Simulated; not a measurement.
# Single-point calculation, with input and output: Si₆O₁₁ (charge +2)

The run: single-point calculation of Si₆O₁₁ (defect cell, 17 atoms in the cell, total charge +2). Method and program: DFT PBE, scalar-relativistic, plane waves, PAW, PAW set soft_1, no spin polarisation.

The structure derives from an entry of the Crystallography Open Database. Figures and captions count atoms from 1; the log counts them from 0 in places.

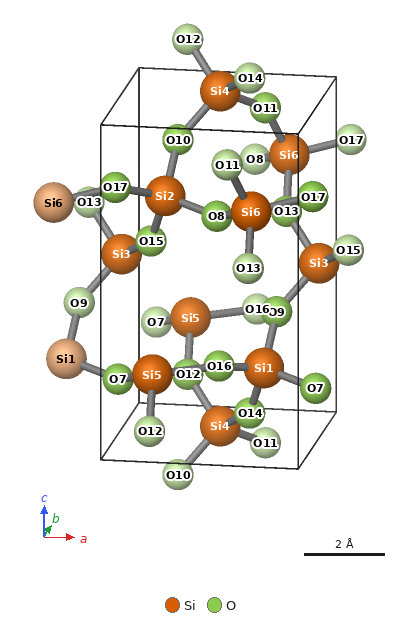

**Figure 1.** The structure (ball-and-stick view of the cell of the calculation, seen slightly off an axis; neighbours outside the cell are drawn fainter; atoms are numbered from 1 in the order of the input). Near neighbours in the crystal (not all of them lie inside the picture): Si has 4 O at 1.31 to 1.63 Å; Si has 3 O at 1.63 to 1.82 Å; O has 2 Si at 1.31 to 1.82 Å.

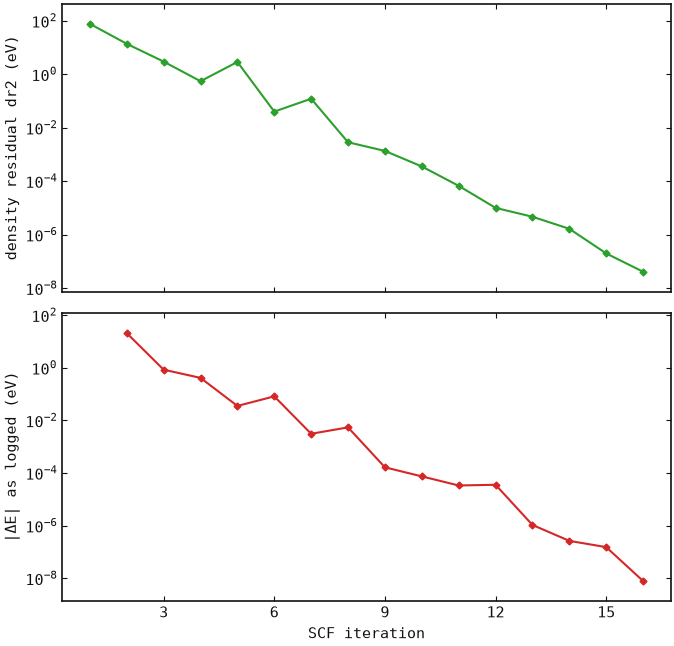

**Figure 2.** Convergence of the self-consistent field: density residual dr2 and size of the energy change against the SCF iteration. The residual falls unevenly and jumps up by a factor of two or more 2 times on the way down.

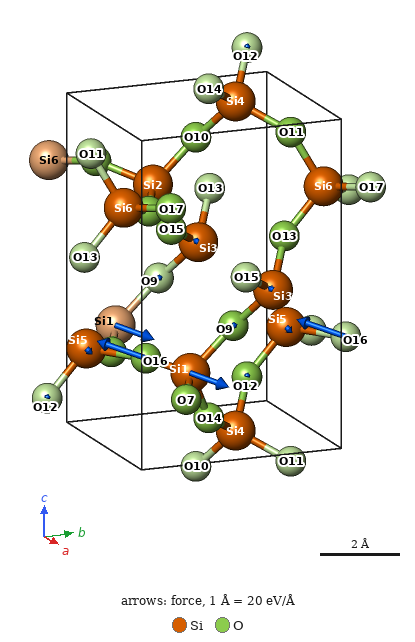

**Figure 3.** Forces on the atoms as blue arrows (ball-and-stick view of the cell of the calculation, seen slightly off an axis; neighbours outside the cell are drawn fainter; atoms are numbered from 1 in the order of the input); the smallest are left out. The largest act on O16 (28.92 eV/Å); Si1 (22.82 eV/Å). The geometry is not a stationary point of this energy.

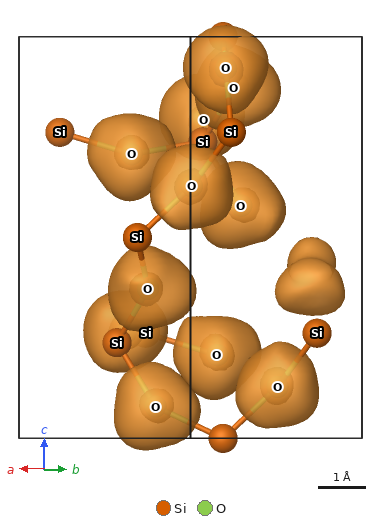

**Figure 4.** Isosurface of the electron localisation function at 0.7 (orange), seen along [110]. Core shells and regions of very low density are left out. Sticks mark near contacts. The outline is the calculation cell. Values along the shortest contacts: Si–O (1.31 Å): the ELF peaks at about 0.80 between the atoms (inside overlapping PAW spheres, so only a guide), which marks a shared but strongly polarised pair. In a PAW calculation such maps are meaningful between the atoms, not at the nuclei.

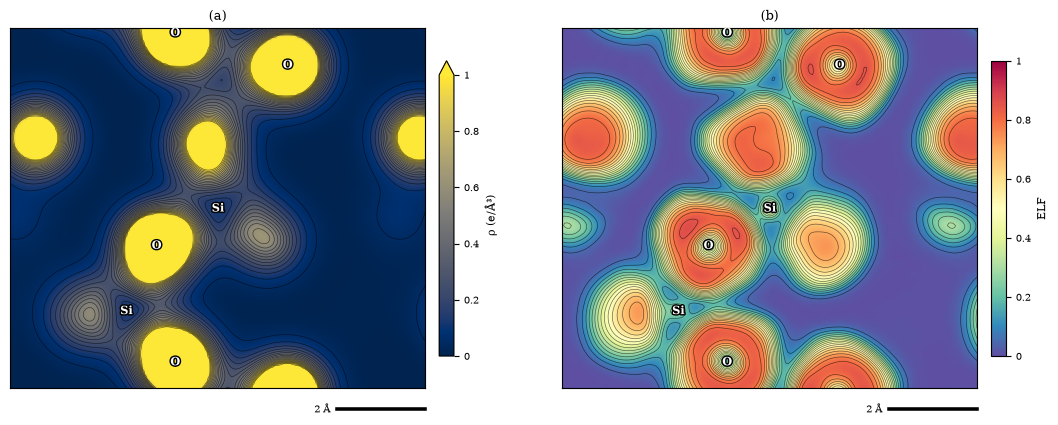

**Figure 5.** (a) valence pseudo-density; (b) ELF on the (110) plane of the calculation cell. Away from the nuclei the density in this plane falls to 0.005 e/Å³ at its lowest.

The input that produced these results follows, with the program's output.

### Input file
```yaml
crystal:
  lattice:
    - [-2.5103274377, 4.3480146658, 0.0]
    - [0.0, 0.0, 5.5092660079]
    - [7.5309823132, 4.3480146658, 0.0]
  atoms:
    - { symbol: Si, position: [0.7617495765, 0.3333333333, 0.2382504235] }
    - { symbol: Si, position: [0.2617495765, 0.3333333333, 0.7382504235] }
    - { symbol: Si, position: [0.976500847, 0.6666666667, 0.5] }
    - { symbol: Si, position: [0.476500847, 0.6666666667, 0.0] }
    - { symbol: Si, position: [0.2617495765, 0.0, 0.2617495765] }
    - { symbol: Si, position: [0.7617495765, 0.0, 0.7617495765] }
    - { symbol: O, position: [0.0486521033, 0.2055717715, 0.2072260374] }
    - { symbol: O, position: [0.5486521033, 0.2055717715, 0.7072260374] }
    - { symbol: O, position: [0.7865130045, 0.5389051049, 0.3720609296] }
    - { symbol: O, position: [0.2865130045, 0.5389051049, 0.8720609296] }
    - { symbol: O, position: [0.6648348922, 0.8722384382, 0.9207130329] }
    - { symbol: O, position: [0.2865130045, 0.7944282285, 0.1279390704] }
    - { symbol: O, position: [0.7865130045, 0.7944282285, 0.6279390704] }
    - { symbol: O, position: [0.6648348922, 0.4610948951, 0.0792869671] }
    - { symbol: O, position: [0.1648348922, 0.4610948951, 0.5792869671] }
    - { symbol: O, position: [0.5626965575, 0.1857574877, 0.2637357106] }
    - { symbol: O, position: [0.0486521033, 0.1277615618, 0.7927739626] }
total_charge: 2
basis:
  ecutwfc: 420
kpoints:
  mp_grid: { grid: [4, 4, 2] }
hamiltonian:
  xc: pbe
  pseudopotentials: { kind: paw, paw: { folder: soft_1 } }
scf:
  occupations: { method: gaussian, width: 0.05 }
output:
  forces: true
  stress: true
  eigenvalues: true
  write_density: true
  write_potential: true
  elf: true
  volumetric_format: npy
```

Launch command:
```bash
dft run input.yaml --threads 4 --pin off --max-ram 8192MiB --backend cpu --events-out ev --progress --plain --runs-dir out
```

### The program's output
```
Engine: dft, x86_64-unknown-linux-gnu
Pseudopotentials: kind: paw
Pseudopotential: Si, paw, valence charge 4, recommended cutoff 420 eV (normal), [file]
Pseudopotential: O, paw, valence charge 6, recommended cutoff 420 eV (normal), [file]
Functional definition: PBE
  parameter kappa = 0.804
  parameter beta = 0.06672455060314922
  exchange = pbe_x(kappa = kappa, mu = beta*pi^2/3)
  correlation = pbe_c(beta = beta)
Crystal: 17 atoms, lattice volume = 240.533 Å³
Basis set: ecut = 420 eV, 4715 PW (Γ), exchange–correlation on 72×80×120 points (8 copies of the dense FFT grid, shifted against one another)
Bands: 61, of which v1, the nominal top of the filled ones, is band 44 counted from 1 (43 counted from 0)
Symmetry: 1 space group operations
Space group: P1 (ITA 1), of the structure as read, at distance tolerance 6.2e-5 Å
k-points: 20 of 32 (time reversal used)
Non-local potential: Si, projectors of the file, l = 0: 2, l = 1: 2, l = 2: 1
Non-local potential: O, projectors of the file, l = 0: 2, l = 1: 2, l = 2: 1
PAW form: soft (Blöchl's): semilocal exchange-correlation on the pseudo side does not see the compensation charge
PAW one-centre angular grid: Si, 110 points (default); XC on 64 Gauss nodes
PAW one-centre angular grid: O, 110 points (default); XC on 64 Gauss nodes
Initial density: superposition of atomic densities (chi_scale 0.1, normalization cell, long waves kept (reshape's long-wave potential 0.33 eV rms))
Initial wavefunctions: pseudopotential atomic-orbital guess
Functional: x = pbe(κ = 0.804, μ = 0.2195149727645171), c = pbe(β = 0.06672455060314922)
SCF iter   1: F=—  HF=-10096.445515 eV  |F-HF|=—  |Δ(HF+E_count)|=         —  Δρ=1.76e-1  dr2=7.66e1  ethr=3.10e-3  ⟨swp⟩=6.1  Hψ=5938  notcnv=0  defer=137
preconditioner: auto → Resta (q_TF=auto, 2.307 Å⁻¹)  ε∞=2.6  [insulator: Δε(μ)=4.008 eV  Ē_g=17.756 eV  σ=0.050 eV  W_gap=1.00  n_scr=48 (ndim 8)  ℏωp=22.5 eV  f_vac=0.017  D(μ)=0.00/eV (n_scr^D=0)  ε∞_Penn≈2.6]
SCF iter   2: F=—  HF=-10075.715774 eV  |F-HF|=—  |Δ(HF+E_count)|=    2.07e1  Δρ=7.58e-2  dr2=1.37e1  ethr=3.10e-3  ⟨swp⟩=4.9  Hψ=3257  notcnv=0  defer=258
preconditioner: auto → LDOS  [insulator: Δε(μ)=0.059 eV  Ē_g=15.380 eV  σ=0.050 eV  W_gap=0.59  n_scr=48 (ndim 8)  ℏωp=22.5 eV  f_vac=0.041  D(μ)=1.78/eV (n_scr^D=4)  ε∞_Penn≈3.1  β→1.0]
SCF iter   3: F=—  HF=-10074.872642 eV  |F-HF|=—  |Δ(HF+E_count)|=   8.43e-1  Δρ=2.72e-2  dr2=2.96e0  ethr=3.10e-3  ⟨swp⟩=3.9  Hψ=2246  notcnv=0  defer=231
SCF iter   4: F=—  HF=-10074.460691 eV  |F-HF|=—  |Δ(HF+E_count)|=   4.12e-1  Δρ=1.24e-2  dr2=5.47e-1  ethr=3.10e-3  ⟨swp⟩=4.3  Hψ=1793  notcnv=0  defer=231
SCF iter   5: F=—  HF=-10074.495941 eV  |F-HF|=—  |Δ(HF+E_count)|=   3.53e-2  Δρ=2.14e-2  dr2=2.87e0  ethr=6.22e-4  ⟨swp⟩=4.2  Hψ=2190  notcnv=0  defer=232  recentre
SCF iter   6: F=—  HF=-10074.414359 eV  |F-HF|=—  |Δ(HF+E_count)|=   8.16e-2  Δρ=3.01e-3  dr2=3.99e-2  ethr=6.22e-4  ⟨swp⟩=2.5  Hψ=1022  notcnv=0  defer=232
SCF iter   7: F=—  HF=-10074.417452 eV  |F-HF|=—  |Δ(HF+E_count)|=   3.09e-3  Δρ=4.63e-3  dr2=1.21e-1  ethr=4.53e-5  ⟨swp⟩=2.3  Hψ=1074  notcnv=0  defer=232
SCF iter   8: F=—  HF=-10074.412045 eV  |F-HF|=—  |Δ(HF+E_count)|=   5.41e-3  Δρ=8.71e-4  dr2=2.85e-3  ethr=4.53e-5  ⟨swp⟩=1.2  Hψ=994  notcnv=0  defer=232
SCF iter   9: F=—  HF=-10074.411881 eV  |F-HF|=—  |Δ(HF+E_count)|=   1.64e-4  Δρ=5.97e-4  dr2=1.35e-3  ethr=3.24e-6  ⟨swp⟩=2.0  Hψ=1379  notcnv=0  defer=232
SCF iter  10: F=—  HF=-10074.411807 eV  |F-HF|=—  |Δ(HF+E_count)|=   7.42e-5  Δρ=3.22e-4  dr2=3.54e-4  ethr=1.53e-6  ⟨swp⟩=1.1  Hψ=989  notcnv=0  defer=232
SCF iter  11: F=—  HF=-10074.411773 eV  |F-HF|=—  |Δ(HF+E_count)|=   3.35e-5  Δρ=1.50e-4  dr2=6.67e-5  ethr=4.02e-7  ⟨swp⟩=1.8  Hψ=1126  notcnv=0  defer=232
SCF iter  12: F=—  HF=-10074.411809 eV  |F-HF|=—  |Δ(HF+E_count)|=   3.56e-5  Δρ=5.54e-5  dr2=1.00e-5  ethr=7.58e-8  ⟨swp⟩=2.6  Hψ=1823  notcnv=0  defer=232
SCF iter  13: F=—  HF=-10074.411808 eV  |F-HF|=—  |Δ(HF+E_count)|=   1.06e-6  Δρ=3.56e-5  dr2=4.66e-6  ethr=1.14e-8  ⟨swp⟩=2.2  Hψ=1641  notcnv=0  defer=232
SCF iter  14: F=—  HF=-10074.411807 eV  |F-HF|=—  |Δ(HF+E_count)|=   2.63e-7  Δρ=2.04e-5  dr2=1.65e-6  ethr=5.29e-9  ⟨swp⟩=1.1  Hψ=1054  notcnv=0  defer=232
SCF iter  15: F=—  HF=-10074.411807 eV  |F-HF|=—  |Δ(HF+E_count)|=   1.52e-7  Δρ=8.28e-6  dr2=1.98e-7  ethr=1.87e-9  ⟨swp⟩=2.0  Hψ=1648  notcnv=0  defer=232
SCF iter  16: F=-10074.411807 eV  HF=-10074.411807 eV  |F-HF|=3.17e-8  |Δ(HF+E_count)|=   7.83e-9  Δρ=3.75e-6  dr2=4.09e-8  ethr=1.14e-10  ⟨swp⟩=22.9  Hψ=12238  notcnv=0
SCF 1 converged in 16 iterations: F = -10074.411807 eV  dr2 = 4.09e-8
  greatest PAW one-centre occupation: 0.882 electrons in one spin orbital (limit 2), on the O atom at site 15 (counted from 0), in its partial waves of l = 0
SCF converged after 16 iterations
Free energy (F): -10074.411807 eV
Harris-Foulkes:  -10074.411807 eV  (|F-HF|=3.17e-8)
Internal energy: -10074.399791 eV  (E = F + TS)
E sigma→0 (E₀):  -10074.405799 eV
Entropy (-TS):   -0.012016 eV (-0.707 meV/atom)
Fermi energy:    1.791389 eV
--- Per-component energies (eV) ---
  E_band       = -467.008008
  E_kinetic    = 2125.056941
  E_local      = -5983.266019  (includes V_loc(G=0)·N_el)
  E_nonlocal   = 705.959970
  E_hartree    = 2227.907962
  E_xc         = -1111.026469
  E_vxc        = -1271.624758  (∫ρ·V_xc dr)
  E_paw        = -4869.296613  (= ΣΔE_a)
  E_vpaw       = -498.962087  (= ΣTr[D̂ρ^β])
  E_aug_tail   = 0.009108  (compensation charges beyond the density's cutoff)
  E_ewald      = -3169.744670
  E_smearing   = -0.012016  (= −TS)
  E_closure    = 0.000000  (closes the sum)
  E_deformation_potential = 21.566393  (in the stress; not in F)
  Σ components = -10074.411807   (vs F -10074.411807, Δ=0.00e0)
--- Forces (eV/Å), atoms counted from 1 ---
  atom   1  Si   -12.67231926    12.11228456    14.60954376
  atom   2  Si     0.86813279     0.95903403    -0.17668163
  atom   3  Si     2.08742745    -0.56118389    -2.36488428
  atom   4  Si    -1.30412897     0.09632847    -0.79500412
  atom   5  Si    -3.57888247     0.54905175     2.43154488
  atom   6  Si     0.77585568     0.44833135     1.00348716
  atom   7  O      0.19091903     1.53699957    -1.08520114
  atom   8  O     -0.23960574    -0.16777898    -0.13634026
  atom   9  O      0.16524743     1.34591167     1.83924307
  atom  10  O      0.10826834     0.03801039     0.20050627
  atom  11  O      0.16370151    -0.04317183    -0.12518281
  atom  12  O      2.01113427     0.44827779     0.88056886
  atom  13  O     -1.65510616    -0.02871710    -0.04089470
  atom  14  O     -1.12523222     0.02600107     1.06208212
  atom  15  O     -1.20517015    -0.84939126     1.10843618
  atom  16  O     15.70064952   -15.81310427   -18.43804906
  atom  17  O     -0.29088054    -0.09686181     0.02682651
  max |Σ_I F_I| component: 2.15e-5 eV/Å
--- Stress (GPa, compression-positive) ---
        8.165723      -5.785042      -5.039810
       -5.785038       7.691310       5.820628
       -5.039811       5.820616       9.507950
  P = ⅓ Tr σ = 8.4550 GPa (84.550 kbar)
--- Band table (eV; the first three rows and the last of 20) ---
  k-point 0: bands = ["-18.1273", "-17.3235", "-16.8937", "-16.4799", "-16.3391", "-16.3002", "-16.0400", "-15.7104", "-15.4237", "-15.2698", "-15.1973", "-7.2848", "-6.4496", "-6.4309", "-5.7737", "-4.3367", "-3.9763", "-3.9433", "-3.7151", "-3.5425", "-3.3824", "-2.9993", "-2.0507", "-1.7080", "-1.5254", "-1.2209", "-1.1727", "-1.0667", "-0.7920", "-0.6973", "-0.4129", "-0.2655", "-0.0635", "-0.0419", "0.0983", "0.2893", "0.4653", "0.6953", "0.7919", "0.9161", "1.0137", "1.2009", "1.5817", "1.7448", "1.7723", "5.2788", "8.1356", "8.4100", "8.5563", "9.9916", "10.3522", "10.7537", "11.0654", "11.2544", "11.4651", "11.7469", "12.0477", "12.4594", "12.7665", "12.9803", "13.1540"]
  k-point 1: bands = ["-18.1190", "-17.3740", "-16.8054", "-16.5291", "-16.3471", "-16.3200", "-15.9618", "-15.7587", "-15.4189", "-15.2744", "-15.1976", "-7.2997", "-6.4433", "-6.2107", "-6.0448", "-4.2037", "-4.0394", "-3.8700", "-3.7507", "-3.5901", "-3.3686", "-3.0408", "-1.9930", "-1.7010", "-1.5521", "-1.2402", "-1.1908", "-1.0496", "-0.7765", "-0.5809", "-0.4210", "-0.2892", "-0.2011", "-0.0753", "0.1184", "0.2331", "0.5852", "0.6248", "0.7559", "0.9299", "1.0755", "1.1515", "1.5836", "1.7466", "1.8905", "5.2105", "7.8907", "8.5475", "9.3158", "9.4590", "10.2481", "10.5691", "11.0022", "11.1488", "11.5705", "11.7004", "12.3076", "12.4796", "12.5865", "12.8391", "13.3509"]
  k-point 2: bands = ["-18.0959", "-17.2688", "-16.9139", "-16.6976", "-16.3514", "-16.2564", "-15.9489", "-15.7291", "-15.4000", "-15.2385", "-15.1949", "-7.4558", "-6.8476", "-5.8872", "-5.4903", "-4.4442", "-4.1140", "-3.9972", "-3.8217", "-3.4357", "-3.3851", "-3.0133", "-2.1978", "-1.6540", "-1.4500", "-1.1764", "-1.1284", "-0.9852", "-0.7191", "-0.5673", "-0.4804", "-0.2890", "-0.1504", "-0.0770", "0.0881", "0.2412", "0.4321", "0.6002", "0.7773", "0.8898", "1.0625", "1.2768", "1.5961", "1.7427", "1.8190", "5.2236", "8.1222", "8.3590", "9.1323", "10.0599", "10.4567", "10.8240", "11.0823", "11.1876", "11.6072", "11.8125", "12.1204", "12.2737", "12.3985", "12.8960", "13.0127"]
  k-point 19: bands = ["-17.8625", "-17.1304", "-17.1056", "-16.6918", "-16.4937", "-16.2848", "-15.8491", "-15.8043", "-15.5515", "-15.3165", "-15.1999", "-6.8402", "-6.4791", "-5.8040", "-5.5697", "-4.9044", "-4.6333", "-3.8812", "-3.6627", "-3.4107", "-3.1915", "-3.0216", "-2.1316", "-1.8215", "-1.7407", "-1.3164", "-1.1505", "-0.7851", "-0.7415", "-0.5800", "-0.3639", "-0.3500", "-0.1634", "-0.0997", "0.1476", "0.2896", "0.5151", "0.6454", "0.7334", "0.8728", "1.0126", "1.1641", "1.2543", "1.5043", "1.9543", "5.2416", "8.0755", "8.7635", "10.2846", "10.5348", "10.8685", "11.0844", "11.2271", "11.6171", "11.8430", "11.9115", "11.9456", "12.2560", "12.5077", "12.6863", "12.8552"]
```

### Summary

```tsv
quantity	value
outcome	converged
electrons treated	88
free energy	−10074.4118 eV
Fermi energy	1.791 eV
gap on the k-point mesh	none (metallic)
pressure	8.45 GPa
largest force (length of the vector)	28.923 eV/Å
hardware	4 threads of Intel Xeon (Granite Rapids), 32 GiB of memory available, shared host
wall time	5.8 s (CPU time 22 s)
peak memory	0.76 GiB
```
